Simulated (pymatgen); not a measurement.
# Cs₂NaScCl₆ seen with X-rays and with neutrons

Cs₂NaScCl₆ (space group Fm3̄m, No. 225); a = 10.665 Å (computed by DFT). The two patterns below are simulations from the same structure, for Cu Kα₁ radiation (1.5406 Å) and neutrons of 2.41 Å (without magnetic scattering). The axis Q = 4π sin θ/λ doesn’t depend on the wavelength, so lines of the same planes stand at the same place.

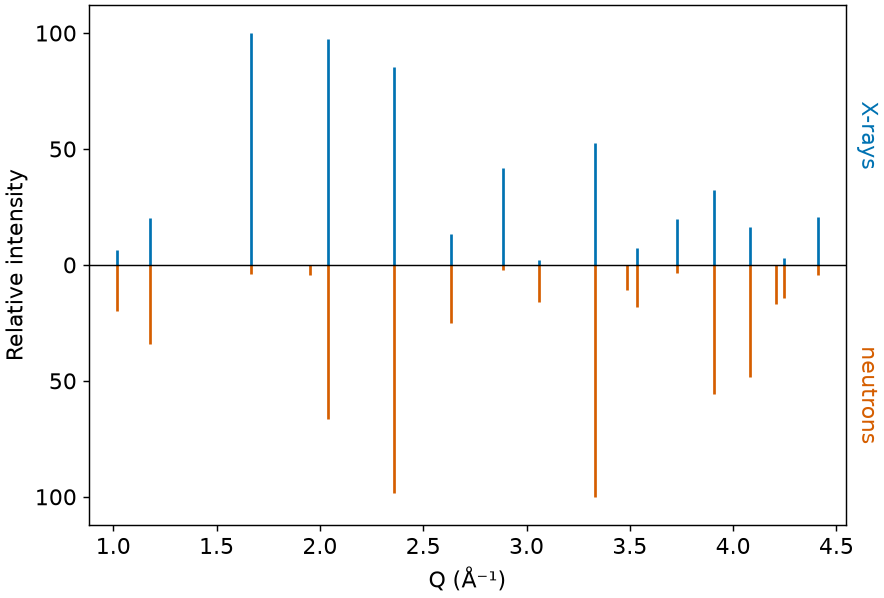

In the range that both cover, (220) (d = 3.771 Å) is the strongest line with X-rays and (440) (d = 1.885 Å) with neutrons. (440) goes from 53 % with X-rays to 100 % with neutrons. (220) goes from 100 % with X-rays to 4 % with neutrons. X-rays scatter from electrons, so Cs with 55 of them outweighs Na with 11, and the atoms' scattering falls off towards high Q. Neutrons scatter from nuclei, without such a fall-off, and with scattering lengths that have nothing to do with the number of electrons: 5.4 fm for Cs, 12.3 fm for Sc, 9.6 fm for Cl and 3.6 fm for Na. The X-ray pattern was computed with B factors of 0.7 to 1.2 Å², the neutron pattern with B factors of 1.2 to 1.6 Å². Both patterns are scaled to their strongest line in the range shown; lines under about 2 % are missing. The structure is taken as given: this run doesn't tell whether it is the form that the compound takes at room conditions.

Wall times of the underlying runs (pymatgen, Cs2NaScCl6), all on 1 thread of Arm Neoverse V2, shared host:

| run | wall time |
| --- | --- |
| X-ray powder pattern | 1.3 s |
| neutron powder pattern | 1.2 s |
